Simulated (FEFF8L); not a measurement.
# EXAFS of YbGaGe at the Ge K edge

YbGaGe in the hexagonal space group P6₃/mmc, with a = 4.245 Å and c = 16.618 Å. The EXAFS of the Ge atoms was computed with FEFF from the structure: scattering paths within 5.3 Å, amplitude factor 1. Left: the oscillations, weighted by k². Right: the size of their Fourier transform over k from 3 to 14.5 1/Å. Ticks at the foot mark the neighbours' distances.

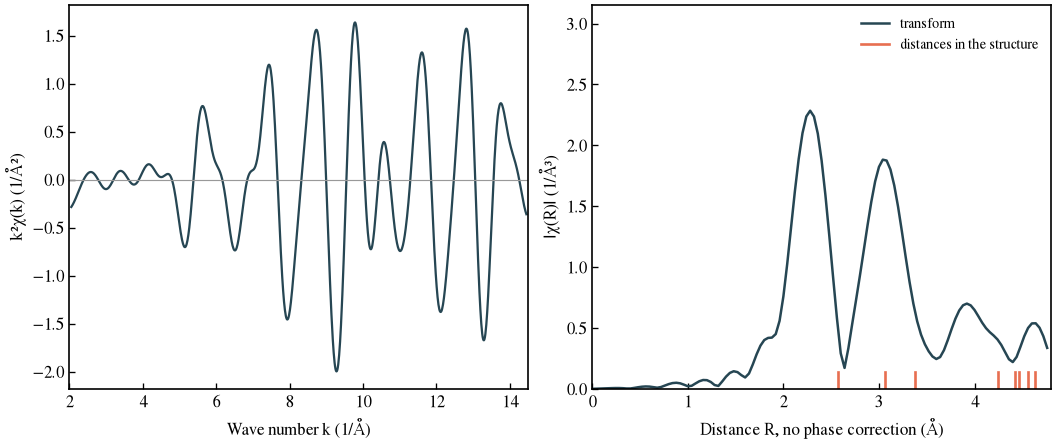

The transform's highest peak stands at 2.28 Å, 0.29 Å short of the nearest shell (three Ga at 2.57 Å): without a phase correction peaks appear at too small a distance. Farther out follow three Yb at 3.06 Å, three Yb at 3.37 Å and six Ge at 4.24 Å. The curves are for 20 K; the thermal damping follows a Debye model with 240 K, an assumed value. As all pairs share one Debye temperature, stiff bonds come out too soft and soft ones too stiff. The cell is a computed one, so distances may differ a little from measured ones.

The run (FEFF8L, EXAFS paths, YbGaGe, core hole full) took 18 s on 1 thread of Arm Neoverse N1, shared host.
